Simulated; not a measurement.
# Which axis? Three views of Li₂GeF₆

Li₂GeF₆ in the tetragonal space group P4₂/mnm, a = 4.558 Å and c = 8.754 Å. Cell and atoms were relaxed with r²SCAN.

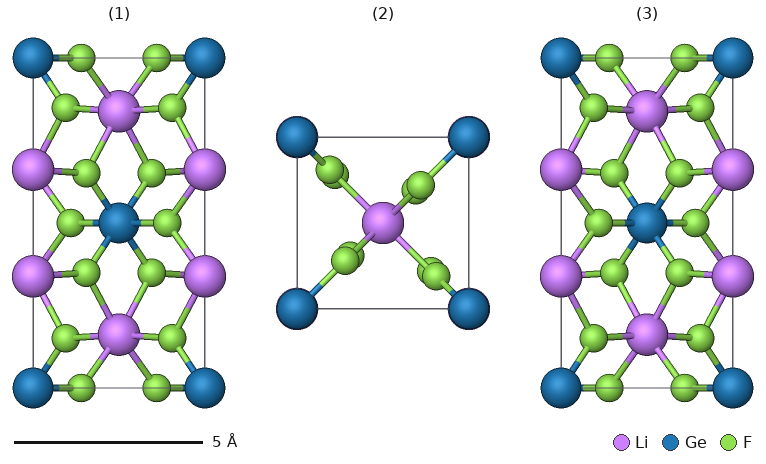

**Which panel looks down c?** Panel (2). Down c the outline of a tetragonal cell is a square, 4.56 Å on a side. The other two show rectangles of 4.56 by 8.75 Å.

Atoms that lie behind one another merge in such a view: the 33 balls drawn show at 25 places down a, 25 places down b and 13 places down c.

The run says nothing on whether this crystal structure is the stable one.

Measured cost: 1.7 min on 1 thread of Arm Neoverse V2, shared host (cell relaxation, r2SCAN, Li2GeF6, 18 atoms, k-mesh 6×6×3, cutoff 500 eV).
